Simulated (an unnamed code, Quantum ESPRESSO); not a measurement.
# SrO (P6_3/mmc): zone-centre phonons, part 3 of 3

Aim: the zone-centre modes of SrO (P6_3/mmc).

Quantum ESPRESSO 7.5; DFT LDA, scalar-relativistic, plane waves, JTH PAW pseudopotentials.

So far. Step 5 (Zone-centre response): The acoustic modes at Γ come out as far as 1.0 cm⁻¹ from zero, where they should vanish, a small numerical error; the Born charges miss their sum rule by 0.0031 e, which is good. Step 6 (Modes with the sum rule): The rule moves no optical mode by more than 0.1 cm⁻¹. The relaxed cell has a = 3.472, c = 6.078 Å (conventional setting).

### 8. Sum rules set otherwise (asr no)

Without the rule the raw error of the acoustic modes shows.

The input, dynmat.in:

```
&INPUT
  fildyn = 'g.dyn'
  asr    = 'no'
  lperm  = .true.
/
```

Launch:

```
> dynmat.x -in dynmat.in > dynmat.out
```

Numbers of over 12 decimals in the logs are rounded to 6 here.

The program printed:

```text
[banner, memory and clock lines left out]
Program DYNMAT v.7.5

     Reading Dynamical Matrix from file g.dyn
     ...Force constants read
     ...epsilon and Z* read
     A direction for q was not specified:TO-LO splitting will be absent

     Polarizability (A^3 units)
     multiply by 0.499012 for Clausius-Mossotti correction
        14.799970    0.000000    0.000000
         0.000000   14.799970    0.000000
         0.000000    0.000000   16.023754

     IR activities are in (D/A)^2/amu units

# mode   [cm-1]    [THz]      IR
    1     -0.49   -0.0148    0.0000
    2     -0.49   -0.0148    0.0000
    3      0.96    0.0288    0.0000
    4    124.66    3.7371    0.0000
    5    124.66    3.7371    0.0000
    6    215.89    6.4721    0.0000
    7    215.89    6.4721    0.0000
    8    234.43    7.0279   23.3827
    9    245.99    7.3745    0.0000
   10    276.17    8.2793   17.1541
   11    276.17    8.2793   17.1541
   12    487.94   14.6281    0.0000

Electronic dielectric permittivity tensor (relative, adimensional)
         3.931087    0.000000    0.000000
         0.000000    3.931087    0.000000
         0.000000    0.000000    4.173453

 ... with zone-center polar mode contributions
        11.491353    0.000000    0.000000
         0.000000   11.491353    0.000000
         0.000000    0.000000   18.475226

6 [cm-1]
[end of the log left out, with the tail of the file of modes that dynmat.x writes under the same name]
```

Zone-centre frequencies as printed; negative means imaginary. Modes:

```tsv
mode	frequency (cm⁻¹)
1	-0.49
2	-0.49
3	0.96
4	124.7
5	124.7
6	215.9
7	215.9
8	234.4
9	246
10	276.2
11	276.2
12	487.9
```

Against the first rule no mode moves by more than 1.0 cm⁻¹.

### 9. The LO-TO splitting (1 0 0)

A longitudinal polar mode sets up a macroscopic field that stiffens it; the term hangs on the direction from which q goes to zero.

The input, dynmat.in:

```
&INPUT
  fildyn = 'g.dyn'
  asr    = 'simple'
  q(1)   = 1.0
  q(2)   = 0.0
  q(3)   = 0.0
/
```

Launch:

```
> dynmat.x -in dynmat.in > dynmat.out
```

The program printed:

```text
[banner, memory and clock lines left out]
Program DYNMAT v.7.5

     Reading Dynamical Matrix from file g.dyn
     ...Force constants read
     ...epsilon and Z* read

     Polarizability (A^3 units)
     multiply by 0.499012 for Clausius-Mossotti correction
        14.799970    0.000000    0.000000
         0.000000   14.799970    0.000000
         0.000000    0.000000   16.023754

     IR activities are in (D/A)^2/amu units

# mode   [cm-1]    [THz]      IR
    1     -0.00   -0.0000    0.0000
    2      0.00    0.0000    0.0000
    3      0.00    0.0000    0.0000
    4    124.66    3.7371    0.0000
    5    124.66    3.7371    0.0000
    6    215.89    6.4723    0.0000
    7    215.89    6.4723    0.0000
    8    234.42    7.0278   23.3878
    9    245.99    7.3745    0.0000
   10    276.17    8.2793   17.1623
   11    472.25   14.1576   17.1623
   12    487.94   14.6280    0.0000

[end of the log left out, with the tail of the file of modes that dynmat.x writes under the same name]
```

This step gave:

| Item | Value |
| --- | --- |
| highest mode moved by the LO-TO term | 472.2 cm⁻¹ |

Zone-centre frequencies as printed; negative means imaginary. Modes:

```tsv
mode	frequency (cm⁻¹)
1	0
2	0
3	0
4	124.7
5	124.7
6	215.9
7	215.9
8	234.4
9	246
10	276.2
11	472.2
12	487.9
```

The field moves one mode, from 276 to 472 cm⁻¹; the others stay.

### 10. The LO-TO splitting (0 0 1)

The input, dynmat.in:

```
&INPUT
  fildyn = 'g.dyn'
  asr    = 'simple'
  q(1)   = 0.0
  q(2)   = 0.0
  q(3)   = 1.0
/
```

Launch:

```
> dynmat.x -in dynmat.in > dynmat.out
```

The program printed:

```text
[banner, memory and clock lines left out]
Program DYNMAT v.7.5

     Reading Dynamical Matrix from file g.dyn
     ...Force constants read
     ...epsilon and Z* read

     Polarizability (A^3 units)
     multiply by 0.499012 for Clausius-Mossotti correction
        14.799970    0.000000    0.000000
         0.000000   14.799970    0.000000
         0.000000    0.000000   16.023754

     IR activities are in (D/A)^2/amu units

# mode   [cm-1]    [THz]      IR
    1     -0.00   -0.0000    0.0000
    2      0.00    0.0000    0.0000
    3      0.00    0.0000    0.0000
    4    124.66    3.7371    0.0000
    5    124.66    3.7371    0.0000
    6    215.89    6.4723    0.0000
    7    215.89    6.4723    0.0000
    8    245.99    7.3745    0.0000
    9    276.17    8.2793   17.1623
   10    276.17    8.2793   17.1623
   11    487.94   14.6280    0.0000
   12    493.28   14.7880   23.3878

[end of the log left out, with the tail of the file of modes that dynmat.x writes under the same name]
```

Numbers from this step:

| Property | Result |
| --- | --- |
| highest mode moved by the LO-TO term | 493.3 cm⁻¹ |

Zone-centre frequencies as printed; negative means imaginary. Modes:

```tsv
mode	frequency (cm⁻¹)
1	0
2	0
3	0
4	124.7
5	124.7
6	215.9
7	215.9
8	246
9	276.2
10	276.2
11	487.9
12	493.3
```

The field moves one mode, from 234 to 493 cm⁻¹; the others stay.

### 11. Modes along a direction of q (1 1 1)

The input, dynmat.in:

```
&INPUT
  fildyn = 'g.dyn'
  asr    = 'simple'
  q(1)   = 1.0
  q(2)   = 1.0
  q(3)   = 1.0
/
```

Launch:

```
> dynmat.x -in dynmat.in > dynmat.out
```

The program printed:

```text
[banners, grids, parts of the stress and lines that vanish by symmetry left out]
[banner, memory and clock lines left out]
Program DYNMAT v.7.5

     Reading Dynamical Matrix from file g.dyn
     ...Force constants read
     ...epsilon and Z* read

     Polarizability (A^3 units)
     multiply by 0.499012 for Clausius-Mossotti correction
        14.799970    0.000000    0.000000
         0.000000   14.799970    0.000000
         0.000000    0.000000   16.023754

     IR activities are in (D/A)^2/amu units

# mode   [cm-1]    [THz]      IR
    1     -0.00   -0.0000    0.0000
    2     -0.00   -0.0000    0.0000
[...]
11    479.03   14.3610   19.3057
   12    487.94   14.6280    0.0000

[end of the log left out, with the tail of the file of modes that dynmat.x writes under the same name]
```

Read from the output:

| Quantity | Value |
| --- | --- |
| highest mode moved by the LO-TO term | 479.0 cm⁻¹ |

Zone-centre frequencies as printed; negative means imaginary. Modes:

```tsv
mode	frequency (cm⁻¹)
1	0
2	0
3	0
4	124.7
5	124.7
6	215.9
7	215.9
8	246
9	250.9
10	276.2
11	479
12	487.9
```

The field moves 2 modes; the highest of them now lies at 479 cm⁻¹, where the highest that moved away lay at 276.

### 12. Cross-check with the unnamed code

The same cell goes through another code, with its own cutoff. The potentials differ. Its k mesh is centred on Γ.

This step: DFT LDA, scalar-relativistic, plane waves, PAW (unnamed code).

The input, input.yaml:

```yaml
crystal:
  lattice:
    - [3.4720144113, 0.0, 0.0]
    - [-1.7360072084, 3.0068526809, 0.0]
    - [0.0, 0.0, 6.077827683]
  atoms:
    - { symbol: Sr, position: [0.3333333333, 0.6666666667, 0.25] }
    - { symbol: Sr, position: [0.6666666667, 0.3333333333, 0.75] }
    - { symbol: O, position: [0.0, 0.0, 0.0] }
    - { symbol: O, position: [0.0, 0.0, 0.5] }
kpoints:
  mp_grid: { grid: [6, 6, 4] }
hamiltonian:
  xc: lda
scf:
  occupations: { method: fixed }
output:
  eigenvalues: true
phonons:
  method: dfpt
  dielectric: true
  rigid_motions: translations
```

Launch:

```
> dft run input.yaml --threads 4 --pin off --max-ram 8192MiB --backend cpu --events-out ev --progress --plain --runs-dir out
```

The program printed:

```text
Engine: dft, aarch64-unknown-linux-gnu
Pseudopotentials: kind: paw
Pseudopotential: Sr, paw, valence charge 10, recommended cutoff 420 eV (normal), Sr.paw
Pseudopotential: O, paw, valence charge 6, recommended cutoff 420 eV (normal), O.paw
Functional definition: SPW92
  exchange = slater_x
  correlation = pw_c
Crystal: 4 atoms, lattice volume = 63.452 Å³
Basis set: ecut = 420 eV, 1275 PW (Γ), exchange–correlation on 48×48×96 points (8 copies of the dense FFT grid, shifted against one another)
Bands: 20, of which v1, the nominal top of the filled ones, is band 16 counted from 1 (15 counted from 0)
Symmetry: 24 space group operations
k-points: 47 of 144 (irreducible under 2 space group operations, time reversal used)
Non-local potential: Sr, projectors of the file, l = 0: 3, l = 1: 2, l = 2: 2
Non-local potential: O, projectors of the file, l = 0: 2, l = 1: 2, l = 2: 1
PAW form: soft (Blöchl's): semilocal exchange-correlation on the pseudo side does not see the compensation charge
PAW frozen core: Sr, regenerated for the run's functional, and the local potential with it (the file was generated under x = pbe(κ = 0.804, μ = 0.219515), c = pbe(β = 0.066725))
PAW frozen core: O, regenerated for the run's functional, and the local potential with it (the file was generated under x = pbe(κ = 0.804, μ = 0.219515), c = pbe(β = 0.066725))
PAW one-centre angular grid: Sr, 110 points (default); XC on 64 Gauss nodes
PAW one-centre angular grid: O, 110 points (default); XC on 64 Gauss nodes
Initial density: superposition of atomic densities (neutral atoms: chi_scale 0, normalization atom), corrected by the library's trained network
Initial wavefunctions: pseudopotential atomic-orbital guess
Functional: x = slater, c = lda
SCF iter   1: F=—  HF=-8005.383283 eV  |F-HF|=—  |Δ(HF+E_count)|=         —  Δρ=1.46e-2  dr2=1.33e-1  ethr=1.77e-3  ⟨swp⟩=6.1  Hψ=5136  notcnv=0  defer=47
preconditioner: auto → Resta (q_TF=auto, 2.434 Å⁻¹)  ε∞=3.9  [insulator: Δε(μ)=2.679 eV  Ē_g=14.545 eV  n_scr=22 (ndim 8)  ℏωp=24.7 eV  f_vac=0.001  ε∞_Penn≈3.9]
SCF iter   2: F=—  HF=-8005.357397 eV  |F-HF|=—  |Δ(HF+E_count)|=   2.59e-2  Δρ=6.59e-3  dr2=1.37e-2  ethr=4.15e-4  ⟨swp⟩=2.1  Hψ=1722  notcnv=0  defer=93
SCF iter   3: F=—  HF=-8005.354078 eV  |F-HF|=—  |Δ(HF+E_count)|=   3.32e-3  Δρ=2.09e-3  dr2=1.49e-3  ethr=4.29e-5  ⟨swp⟩=2.0  Hψ=1457  notcnv=0  defer=93
SCF iter   4: F=—  HF=-8005.353651 eV  |F-HF|=—  |Δ(HF+E_count)|=   4.28e-4  Δρ=2.83e-4  dr2=3.59e-5  ethr=4.66e-6  ⟨swp⟩=2.2  Hψ=1164  notcnv=0  defer=91
SCF iter   5: F=—  HF=-8005.353649 eV  |F-HF|=—  |Δ(HF+E_count)|=   1.52e-6  Δρ=6.02e-5  dr2=2.18e-6  ethr=1.12e-7  ⟨swp⟩=1.8  Hψ=1518  notcnv=0  defer=55
SCF iter   6: F=—  HF=-8005.353650 eV  |F-HF|=—  |Δ(HF+E_count)|=   8.32e-7  Δρ=9.04e-6  dr2=3.33e-8  ethr=6.81e-9  ⟨swp⟩=1.4  Hψ=1182  notcnv=0  defer=30
SCF iter   7: F=—  HF=-8005.353650 eV  |F-HF|=—  |Δ(HF+E_count)|=   1.23e-8  Δρ=1.92e-6  dr2=1.30e-9  ethr=1.04e-10  ⟨swp⟩=2.6  Hψ=1694  notcnv=0  defer=30
SCF iter   8: F=-8005.353650 eV  HF=-8005.353650 eV  |F-HF|=8.19e-12  |Δ(HF+E_count)|=  4.68e-10  Δρ=2.87e-7  dr2=4.46e-11  ethr=1.00e-12  ⟨swp⟩=10.9  Hψ=7151  notcnv=0
SCF 1 converged in 8 iterations: F = -8005.353650 eV  dr2 = 4.46e-11
  greatest PAW one-centre occupation: 0.987 electrons in one spin orbital (limit 2), on the Sr atom at site 1 (counted from 0), in its partial waves of l = 0
DFPT response loops at Γ: preconditioner auto → Resta (q_TF=auto, 2.434 Å⁻¹)  ε∞=4.5 (no band partly filled); β = 1.00, the filter's whole step (`scf.mixing.beta` (0.50) is not read by the response loops at its default; to damp them type it under 1.00, their step now; it binds the ground state too); Broyden in place of MSR1
── the response to a field inside a basis, on 6×6×4 k-points: an SCF that follows is theirs, and a resumed run solves both again ──
Bands: 17, of which v1, the nominal top of the filled ones, is band 16 counted from 1 (15 counted from 0)
k-points: 24 of 144 (irreducible under 8 space group operations)
Initial density: handed on by an earlier stage of this run
Initial wavefunctions: pseudopotential atomic-orbital guess (no wavefunctions were taken with the density)
Eigensolver: Dense (24 Hₖ)
SCF iter   1: F=—  HF=-8005.358188 eV  |F-HF|=—  |Δ(HF+E_count)|=         —  Δρ=6.07e-4  dr2=4.02e-5  ethr=1.00e-1
preconditioner: auto → Resta (q_TF=auto, 2.434 Å⁻¹)  ε∞=4.7  [insulator: Δε(μ)=3.333 eV  Ē_g=12.854 eV  n_scr=22 (ndim 8)  ℏωp=24.7 eV  f_vac=0.002  ε∞_Penn≈4.7]
SCF iter   2: F=—  HF=-8005.358177 eV  |F-HF|=—  |Δ(HF+E_count)|=   1.15e-5  Δρ=2.80e-4  dr2=1.67e-5  ethr=1.26e-7
SCF iter   3: F=—  HF=-8005.358174 eV  |F-HF|=—  |Δ(HF+E_count)|=   2.79e-6  Δρ=1.35e-4  dr2=1.77e-6  ethr=5.22e-8
SCF iter   4: F=-8005.358174 eV  HF=-8005.358174 eV  |F-HF|=6.92e-10  |Δ(HF+E_count)|=   4.78e-7  Δρ=3.19e-6  dr2=3.17e-9  ethr=5.52e-9
SCF 1 converged in 4 iterations: F = -8005.358174 eV  dr2 = 3.17e-9
  greatest PAW one-centre occupation: 0.987 electrons in one spin orbital (limit 2), on the Sr atom at site 0 (counted from 0), in its partial waves of l = 0
DFPT response loops at Γ: preconditioner auto → Resta (q_TF=auto, 2.434 Å⁻¹)  ε∞=4.2 (no band partly filled); β = 1.00, the filter's whole step (`scf.mixing.beta` (0.50) is not read by the response loops at its default; to damp them type it under 1.00, their step now; it binds the ground state too); Broyden in place of MSR1
SCF converged after 8 iterations
Free energy (F): -8005.353650 eV
Harris-Foulkes:  -8005.353650 eV  (|F-HF|=8.19e-12)
Internal energy: -8005.353650 eV  (E = F + TS)
E sigma→0 (E₀):  -8005.353650 eV
Fermi energy:    8.900294 eV
--- Per-component energies (eV) ---
  E_band       = -95.542604
  E_kinetic    = 847.188948
  E_local      = -1674.519177  (includes V_loc(G=0)·N_el)
  E_nonlocal   = 512.462445
  E_hartree    = 447.879484
  E_xc         = -493.279330
  E_vxc        = -516.766632  (∫ρ·V_xc dr)
  E_paw        = -5487.931495  (= ΣΔE_a)
  E_vpaw       = -159.672063  (= ΣTr[D̂ρ^β])
  E_aug_tail   = 0.004892  (compensation charges beyond the density's cutoff)
  E_ewald      = -2157.941531
  E_core_change = 0.782114  (= ΣΔE_core)
  E_smearing   = -0.000000  (= −TS)
  E_closure    = -0.000000  (closes the sum)
  Σ components = -8005.353650   (vs F -8005.353650, Δ=0.00e0)
--- Band table (eV; the first three rows and the last of 47) ---
  k-point 0: bands = [... 12 lower, 7.7617, 8.0042, 8.0042, 8.9003, 12.1677, 13.9291, 13.9981, 15.1888]
  k-point 1: bands = [... 12 lower, 7.7815, 7.9520, 7.9520, 8.2656, 12.7493, 13.9560, 14.2861, 15.5028]
  k-point 2: bands = [... 12 lower, 7.8499, 7.8499, 7.8499, 7.8499, 13.7224, 13.7224, 15.0406, 15.0406]
  k-point 46: bands = [... 12 lower, 7.3829, 7.6561, 8.0681, 8.2905, 12.7459, 14.2128, 15.5475, 16.5242]
--- Phonons (Γ-DFPT): 4 representative perturbations + reference, on 47 of 144 k-points (Σ response iterations 12) ---
  k mesh reduced under 2 symmetry operations, with k and −k counted as one. Each operation leaves every solved perturbation unchanged. A smaller set is not considered because the run solves the response to a homogeneous field
  ASR residual: 4.867e-4 → 0.000e0 eV/Å²; symmetrization residual: 6.698e-6 eV/Å²
  ASR residual per site (eV/Å²): 4.87e-4 4.87e-4 6.02e-5 6.02e-5
  Γ frequencies (cm⁻¹): 0.00 0.00 0.00 124.99 124.99 216.90 216.90 235.80 246.25 277.10 277.10 488.08
  ε∞ (high-frequency dielectric tensor):
        3.936805     0.000000     0.000000
        0.000000     3.936805     0.000000
        0.000000     0.000000     4.170738
  ε⁰ (static dielectric tensor: ions relaxed, cell fixed):
       11.458374     0.000000     0.000000
        0.000000    11.458374     0.000000
        0.000000     0.000000    18.302760
  ε⁰ − ε∞ (ionic part):
        7.521569     0.000000     0.000000
        0.000000     7.521569     0.000000
        0.000000     0.000000    14.132022
  softest optical mode at Γ: 124.99 cm⁻¹; the repairs (sum rule, projections) moved no ω² at Γ by more than (1.70 cm⁻¹)²
  Born effective charges Z* (e; rows j = field, columns β = displacement):
    site 0:
         2.24450    0.00000    0.00000
         0.00000    2.24450    0.00000
         0.00000   -0.00000    2.61805
    site 1:
         2.24450    0.00000    0.00000
         0.00000    2.24450    0.00000
         0.00000   -0.00000    2.61805
    site 2:
        -2.24450   -0.00000    0.00000
        -0.00000   -2.24450    0.00000
        -0.00000    0.00000   -2.61805
    site 3:
        -2.24450   -0.00000   -0.00000
        -0.00000   -2.24450   -0.00000
        -0.00000   -0.00000   -2.61805
  Z* charge neutrality: 3.995e-3 e pre-enforcement
  solved inside a basis spanned on kpoints, on 6×6×4 k-points, its susceptibility summed on 12×12×6: ε∞ is read to err by 1.2e-2, Z* by 1.7e-2 e (field_mesh: kpoints solves on kpoints); Z* is corrected for what the basis lacks
  optical modes at Γ without the LO–TO term, one row a degenerate level:
      ω (cm⁻¹)  modes    IR ((D/Å)²/amu)
        124.99      2             0.0000
        216.90      2             0.0000
        235.80      1            23.3772
        246.25      1             0.0000
        277.10      2            34.3640
        488.08      1             0.0000
  optical modes at Γ + LO–TO along q̂ = [1.0000, 0.0000, 0.0000]:
      ω (cm⁻¹)  modes    IR ((D/Å)²/amu)
        124.99      2             0.0000
        216.90      2             0.0000
        235.80      1            23.3772
        246.25      1             0.0000
        277.10      1            17.1820
        472.75      1            17.1820
        488.08      1             0.0000
  optical modes at Γ + LO–TO along q̂ = [0.0000, 1.0000, 0.0000]:
      ω (cm⁻¹)  modes    IR ((D/Å)²/amu)
        124.99      2             0.0000
        216.90      2             0.0000
        235.80      1            23.3772
        246.25      1             0.0000
        277.10      1            17.1820
        472.75      1            17.1820
        488.08      1             0.0000
  optical modes at Γ + LO–TO along q̂ = [0.0000, 0.0000, 1.0000]:
      ω (cm⁻¹)  modes    IR ((D/Å)²/amu)
        124.99      2             0.0000
        216.90      2             0.0000
        246.25      1             0.0000
        277.10      2            34.3640
        488.08      1             0.0000
        493.97      1            23.3772
```

It took 20 s on 4 threads; peak memory 0.54 GiB.

This step gave:

```
gap on the k-mesh                                : 2.938 eV
sum-rule residual before enforcement             : 4.87e-4 eV/Å²
miss of the charge sum rule                      : 0.003995 e
estimated error of the dielectric tensor         : 0.01175
estimated error of the Born charges              : 0.01729 e
highest optical zone-centre mode (no LO-TO term) : 488.1 cm⁻¹
lowest optical zone-centre mode                  : 125.0 cm⁻¹
mean high-frequency dielectric constant          : 4.015
mean static dielectric constant                  : 13.74
highest mode moved by the LO-TO term             : 494.0 cm⁻¹
```

Transverse modes. Infrared lines, with heights relative to the strongest:

```tsv
position (cm⁻¹)	label	IR intensity ((D/Å)²/amu), degenerate modes summed, relative
125	E2g	0.0
217	E2u	0.0
236	A2u	68
246	B1g	0.0
277	E1u	100
488	B2u	0.0
```

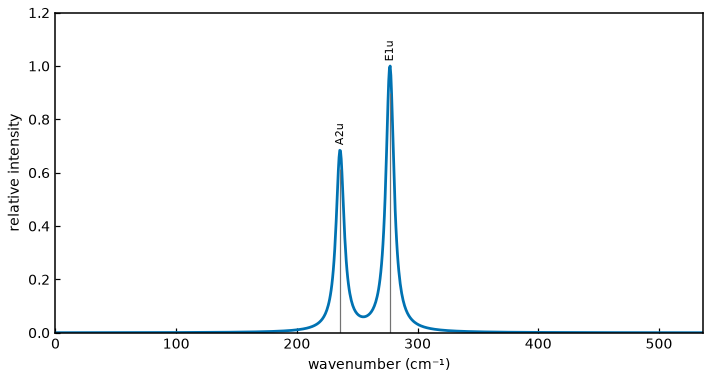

The infrared spectrum, broadened with Lorentzians of width 8 cm⁻¹; bars mark the lines.

### 13. Side by side: QE JTH and the unnamed code, PAW

Numbers from this step:

```yaml
root_mean_square_difference: 0.82 cm⁻¹
largest_difference: 1.38 cm⁻¹
```

Frequencies side by side, by row:

```tsv
q (reciprocal lattice)	mode	QE JTH (cm⁻¹)	unnamed code, PAW (cm⁻¹)
0 0 0	1	0	0
0 0 0	2	0	0
0 0 0	3	0	0
0 0 0	4	124.7	125
0 0 0	5	124.7	125
0 0 0	6	215.9	216.9
0 0 0	7	215.9	216.9
0 0 0	8	234.4	235.8
0 0 0	9	246	246.2
0 0 0	10	276.2	277.1
0 0 0	11	276.2	277.1
0 0 0	12	487.9	488.1
```

The two runs side by side. Further quantities:

```tsv
quantity	QE JTH	unnamed code, PAW
mean ε∞	4.012	4.015
largest Born charge in size (e; the first before, the second after the charge sum rule)	2.369	2.369
```

At the zone centre the largest difference (acoustic modes at Γ apart) is 0.3 % of the highest mode.

### 14. Results

```json
{"space group after relaxation": "P6_3/mmc", "volume per atom": "15.9 Å³", "gap on the k-mesh": "2.94 eV", "highest optical zone-centre mode (no LO-TO term)": "487.9 cm⁻¹", "lowest optical zone-centre mode": "124.7 cm⁻¹", "highest mode moved by the LO-TO term": "493.3 cm⁻¹", "mean high-frequency dielectric constant": "4.01", "largest Born charge in size (third of the trace)": "2.37 e", "mean static dielectric constant": "13.8", "imaginary optical modes at the zone centre (no q mesh in this session)": "none", "largest difference from the unnamed code, PAW": "1.38 cm⁻¹"}
```

At the LDA level the optical modes of SrO (P6_3/mmc) at the zone centre (no LO-TO term) run from 125 to 488 cm⁻¹. Along the directions run, the highest mode that the macroscopic field moves lies at 493 cm⁻¹. Lattice motion raises the mean dielectric constant from 4.012 to 13.82. The Born charge of Sr is 2.369 e against a formal charge of +2, somewhat above it. Of the 9 optical modes, 2 are Raman active alone, 4 are silent and 3 are infrared active alone; inversion symmetry keeps the two sets apart. QE JTH and the unnamed code, PAW differ by 0.8 cm⁻¹ in the root mean square and by 1.4 cm⁻¹ at most, 0.3 % of the highest mode compared (acoustic modes at Γ left out); the two use different potentials, and the cell was not relaxed for the second set. These are harmonic frequencies at zero temperature: anharmonic shifts and linewidths and thermal expansion are left out. The structure comes from a database and need not be the phase that is stable at ambient conditions.

[Host names and launcher messages were left out of these logs when they were recorded.]

[Logs are printed without paths, hosts, clocks, repeated set-up lines and the standing remarks that a program may print on its own settings, such as how far it seeks lower states.]

[Hosts, paths, dates, database ids (printed as entryN), source tags and the programs' standing remarks are cut or masked in the printed files.]
